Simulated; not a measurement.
# Atoms in KTe

KTe (space group P6₃/mmc, No. 194), a = 5.553 Å and c = 11.989 Å. The picture shows the structure after relaxing cell and atoms with PBEsol.

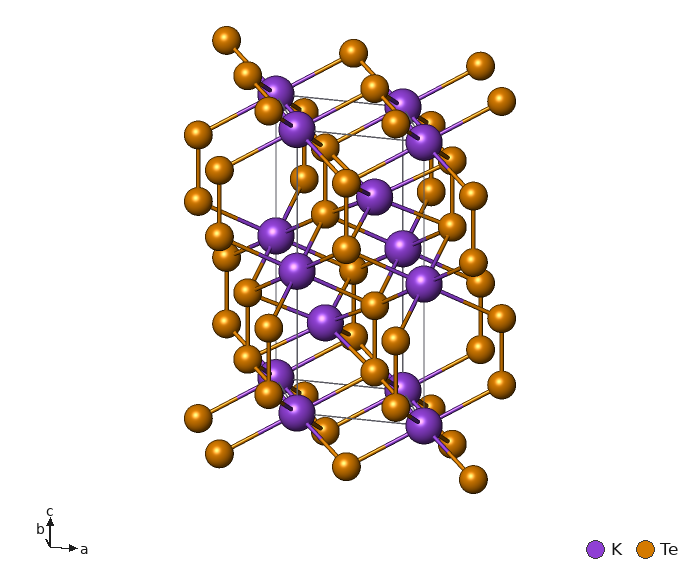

Thin lines mark the conventional cell. Atoms beyond the cell are drawn where they complete the neighbours of those inside.

Each K has six Te neighbours, 3.50–3.58 Å away. Each Te is bound to six K and one Te. Taken together, the bonds run through the whole crystal in three dimensions.

With 4 formula units in a cell of 320.2 Å³ the density is 3.46 g/cm³. The structure is taken as given: this run doesn't tell whether it is the form that the compound takes at room conditions.

Cost of the run (cell relaxation, PBEsol, KTe, 8 atoms, k-mesh 6×6×3, cutoff 420 eV): 15 s of wall time on 4 threads of Arm Neoverse V2, shared host.
